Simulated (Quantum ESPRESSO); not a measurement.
# Atoms in BaMoO₃

BaMoO₃, cubic, space group Pm3̄m (No. 221), with a = 3.996 Å. Cell and atoms were relaxed with PBEsol with D3(BJ) dispersion in Quantum ESPRESSO.

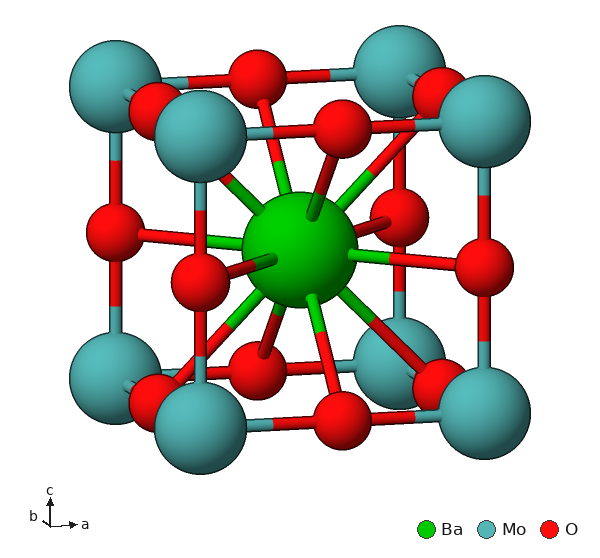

An atom on a face belongs half to this cell, one on an edge a quarter and one at a corner an eighth, since the neighbouring cells share it. That gives:

| element | place | drawn | share of each | atoms |
| --- | --- | --- | --- | --- |
| Ba | inside | 1 | 1 | 1 |
| Mo | at a corner | 8 | 1/8 | 1 |
| O | on an edge | 12 | 1/4 | 3 |

So the cell holds 1 Ba, 1 Mo and 3 O, which is one formula unit of BaMoO₃.

Its volume is 63.82 Å³ and the atoms in it weigh 281.27 u, so the density is 281.27 × 1.6605 / 63.82 = 7.32 g/cm³.

The run says nothing on whether this crystal structure is the stable one.

Measured cost: 47 s on 4 MPI ranks of Arm Neoverse V1, shared host (Quantum ESPRESSO's pw.x, cell relaxation, PBEsol+D3(BJ), BaMoO3, 5 atoms, k-mesh 6×6×6, cutoff 612.3 eV).

[This study's Quantum ESPRESSO runs used version 7.5.]
